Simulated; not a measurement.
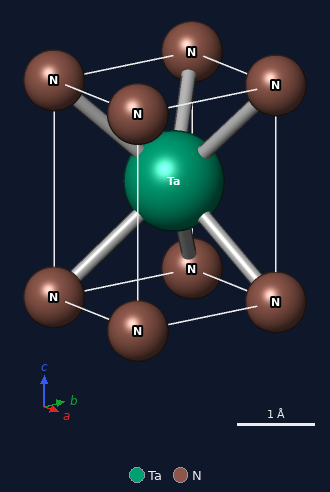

**Figure 1.** The structure as given in the input (ball-and-stick view of the cell of the calculation, seen slightly off an axis).

TaN: single-point calculation

System: TaN (2 atoms in the cell).
Method: DFT, PBEsol, plane waves, PAW, no spin polarisation.

The structure derives from an entry of the Crystallography Open Database.

The input:
```yaml
crystal:
  lattice:
    - [2.9186140904, 0.0, 0.0]
    - [-1.4593070452, 2.5275939461, 0.0]
    - [0.0, 0.0, 2.8656147092]
  atoms:
    - { symbol: Ta, position: [0.3333333333, 0.6666666667, 0.5] }
    - { symbol: "N", position: [0.0, 0.0, 0.0] }
basis:
  ecutwfc: 420
  ecutrho_ratio: 12
kpoints:
  mp_grid: { grid: [18, 18, 14], shift: [0.5, 0.5, 0.5] }
hamiltonian:
  xc: pbesol
scf:
  occupations: { method: fermi_dirac, width: 0.15 }
output:
  forces: true
  eigenvalues: true
  stress: true
```

Hardware: 1 thread of Intel Xeon (Sapphire Rapids), 32 GiB of memory available, shared host.

Launch command:
```bash
dft run input.yaml --threads 1 --pin off --max-ram 3072MiB --backend cpu --events-out ev --progress --plain --runs-dir out
```

The program's output:
```
Warning: crystal.symmetry: narrowed to the stabiliser of the k-point mesh — unitary ops 12 → 4; excluded 8 operations that carry a point of the 18×18×14 mesh (shift [0.5, 0.5, 0.5]) off the mesh (the run samples exactly the mesh kpoints.mp_grid names, as under crystal.symmetry.detect: false, and its converged state has the mesh's symmetry, not the crystal's; ε∞, the Born charges and the force constants of a linear response (`dielectric:` by the response, `phonons.method: dfpt`) are averaged over those of the crystal's operations that the state keeps within a tolerance, where `mesh_tensors`, `unaveraged_element` or `gamma_mean_max_change_ev_ang2` stands beside them; a row that `dielectric.field_direction` solves alone is averaged likewise, with nothing beside; a Γ-centred mesh of equal divisions is mapped onto itself by every operation and keeps the whole group, as does a half-shifted one under kpoints.further_shifts: images)
Engine: dft, x86_64-unknown-linux-gnu
Pseudopotentials: kind: paw
Pseudopotential: Ta, paw, valence charge 13, recommended cutoff 420 eV (normal), Ta.paw
Pseudopotential: N, paw, valence charge 5, recommended cutoff 420 eV (normal), N.paw
Functional definition: PBEsol
  exchange = pbesol_x
  correlation = pbesol_c
Crystal: 2 atoms, lattice volume = 21.140 Å³
Basis set: ecut = 420 eV, 405 PW (Γ), exchange–correlation on 72×72×72 points (8 copies of the dense FFT grid, shifted against one another)
Bands: 13, of which v1, the nominal top of the filled ones, is band 9 counted from 1 (8 counted from 0)
Symmetry: 4 space group operations
k-points: 630 of 4536 (time reversal used)
Non-local potential: Ta, projectors of the file, l = 0: 3, l = 1: 2, l = 2: 2, l = 3: 1
Non-local potential: N, projectors of the file, l = 0: 2, l = 1: 2, l = 2: 1
PAW form: soft (Blöchl's): semilocal exchange-correlation on the pseudo side does not see the compensation charge
PAW frozen core: Ta, regenerated for the run's functional, and the local potential with it (the file was generated under x = pbe(κ = 0.804, μ = 0.2195149727645171), c = pbe(β = 0.06672455060314922))
PAW frozen core: N, regenerated for the run's functional, and the local potential with it (the file was generated under x = pbe(κ = 0.804, μ = 0.2195149727645171), c = pbe(β = 0.06672455060314922))
PAW one-centre angular grid: Ta, 590 points (default); XC on 64 Gauss nodes
PAW one-centre angular grid: N, 110 points (default); XC on 64 Gauss nodes
Initial density: superposition of atomic densities (neutral atoms: chi_scale 0, normalization atom), corrected by the library's trained network
Initial wavefunctions: pseudopotential atomic-orbital guess
Functional: x = pbesol(κ = 0.804, μ = 0.12345679012345678), c = pbesol(β = 0.046)
SCF iter   1: F=—  HF=-10187.660169 eV  |F-HF|=—  |Δ(HF+E_count)|=         —  Δρ=1.78e-2  dr2=6.38e-2  ethr=1.77e-3  ⟨swp⟩=5.4  Hψ=40674  notcnv=0
preconditioner: auto → none  [metal: Δε(μ)=0.044 eV  Ē_g=11.144 eV  σ=0.150 eV  W_gap=0.07  n_scr=8 (ndim 8)  ℏωp=25.5 eV  f_vac=0.000  D(μ)=0.11/eV (n_scr^D=0)  sad-step TF]
SCF iter   2: F=—  HF=-10187.652951 eV  |F-HF|=—  |Δ(HF+E_count)|=   7.22e-3  Δρ=1.08e-2  dr2=2.73e-2  ethr=3.54e-4  ⟨swp⟩=1.0  Hψ=13230  notcnv=0
SCF iter   3: F=—  HF=-10187.646891 eV  |F-HF|=—  |Δ(HF+E_count)|=   6.06e-3  Δρ=1.15e-3  dr2=1.65e-4  ethr=1.52e-4  ⟨swp⟩=2.1  Hψ=10445  notcnv=0
SCF iter   4: F=—  HF=-10187.646806 eV  |F-HF|=—  |Δ(HF+E_count)|=   8.50e-5  Δρ=2.37e-4  dr2=8.02e-6  ethr=9.15e-7  ⟨swp⟩=2.0  Hψ=13319  notcnv=0
SCF iter   5: F=—  HF=-10187.646804 eV  |F-HF|=—  |Δ(HF+E_count)|=   2.09e-6  Δρ=2.02e-5  dr2=3.88e-8  ethr=4.45e-8  ⟨swp⟩=2.3  Hψ=11576  notcnv=0
SCF iter   6: F=-10187.646804 eV  HF=-10187.646804 eV  |F-HF|=1.40e-10  |Δ(HF+E_count)|=   1.43e-9  Δρ=3.41e-6  dr2=6.90e-10  ethr=2.16e-10  ⟨swp⟩=2.4  Hψ=30782  notcnv=0
SCF 1 converged in 6 iterations: F = -10187.646804 eV  dr2 = 6.90e-10
  greatest PAW one-centre occupation: 1.000 electrons in one spin orbital (limit 2), on the Ta atom at site 0 (counted from 0), in its partial waves of l = 0
SCF converged after 6 iterations
Free energy (F): -10187.646804 eV
Harris-Foulkes:  -10187.646804 eV  (|F-HF|=1.40e-10)
Internal energy: -10187.637093 eV  (E = F + TS)
E sigma→0 (E₀):  -10187.641949 eV
Entropy (-TS):   -0.009711 eV (-4.855 meV/atom)
Fermi energy:    20.541878 eV
--- Per-component energies (eV) ---
  E_band       = -47.026744
  E_kinetic    = 500.424492
  E_local      = -591.870987  (includes V_loc(G=0)·N_el)
  E_nonlocal   = 62.800418
  E_hartree    = 199.562185
  E_xc         = -278.375016
  E_vxc        = -282.279799  (∫ρ·V_xc dr)
  E_paw        = -8395.573320  (= ΣΔE_a)
  E_vpaw       = -135.224875  (= ΣTr[D̂ρ^β])
  E_aug_tail   = -0.000002  (compensation charges beyond the density's cutoff)
  E_ewald      = -1684.846608
  E_core_change = 0.241745  (= ΣΔE_core)
  E_smearing   = -0.009711  (= −TS)
  E_closure    = 0.000000  (closes the sum)
  Σ components = -10187.646804   (vs F -10187.646804, Δ=0.00e0)
--- Forces (eV/Å), atoms counted from 1 ---
  atom   1  Ta     0.00008968    -0.00005178     0.00000000
  atom   2  N     -0.00008945     0.00005165     0.00000000
  max |Σ_I F_I| component: 2.27e-7 eV/Å
--- Stress (GPa, compression-positive) ---
        1.989159       0.004155       0.000000
        0.004155       1.993957       0.000000
        0.000000       0.000000       2.013307
  P = ⅓ Tr σ = 1.9988 GPa (19.988 kbar)
--- Band table (eV; the first three rows and the last of 630) ---
  k-point 0: bands = ["-47.8147", "-14.1777", "-13.9188", "-13.8971", "2.7284", "15.7082", "15.9085", "16.1607", "17.5936", "23.0887", "23.8392", "23.8883", "24.8414"]
  k-point 1: bands = ["-47.8093", "-14.2813", "-13.9100", "-13.8887", "2.9430", "15.4482", "15.8119", "15.9888", "18.1770", "22.9215", "22.9570", "23.4840", "25.3792"]
  k-point 2: bands = ["-47.7997", "-14.4633", "-13.8943", "-13.8735", "3.3425", "14.4939", "15.9817", "16.1318", "19.0138", "22.0552", "22.0933", "24.0589", "25.5185"]
  k-point 629: bands = ["-47.6812", "-14.8679", "-14.8192", "-14.0358", "4.6844", "13.0019", "14.3023", "14.7392", "20.1347", "24.6934", "25.9356", "26.7003", "27.7310"]
```

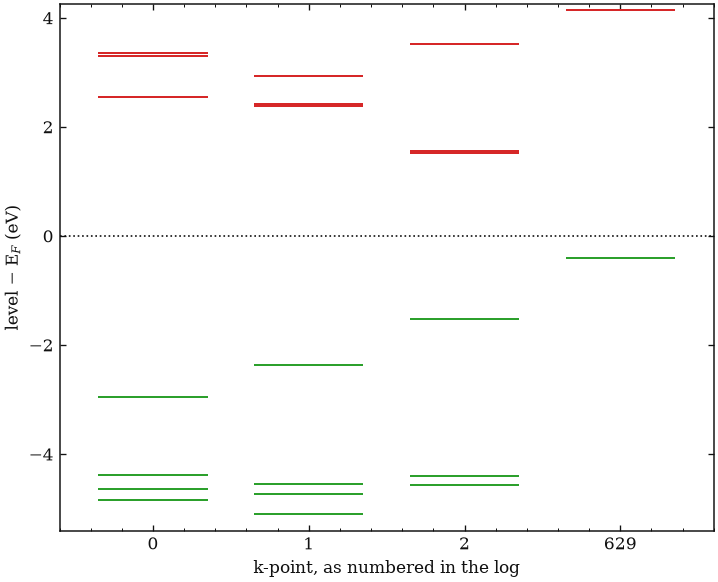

**Figure 2.** Kohn–Sham levels near the Fermi level (dotted) at the few k-points that the log prints; levels within 0.02 eV of each other stand side by side. The system is metallic on the full mesh.

Summary:

```csv
quantity,value
outcome,converged
space group (tolerance 0.01 Å),P-6m2 (187)
electrons treated,18
free energy,−10187.6468 eV
Fermi energy,20.542 eV
gap on the k-point mesh,none (metallic)
pressure,2.00 GPa
largest force (length of the vector),under 0.001 eV/Å
wall time,14 s
peak memory,0.58 GiB
```

Remarks:

Settings chosen away from the usual ones: kpoints.mp_grid.shift set to [0.5, 0.5, 0.5]; basis.ecutrho_ratio set to 12. Results for this metal are sensitive to the k-point mesh. The program warns: the k-point mesh lowers the symmetry that the run can use. Spin–orbit coupling is left out, which matters for Ta.
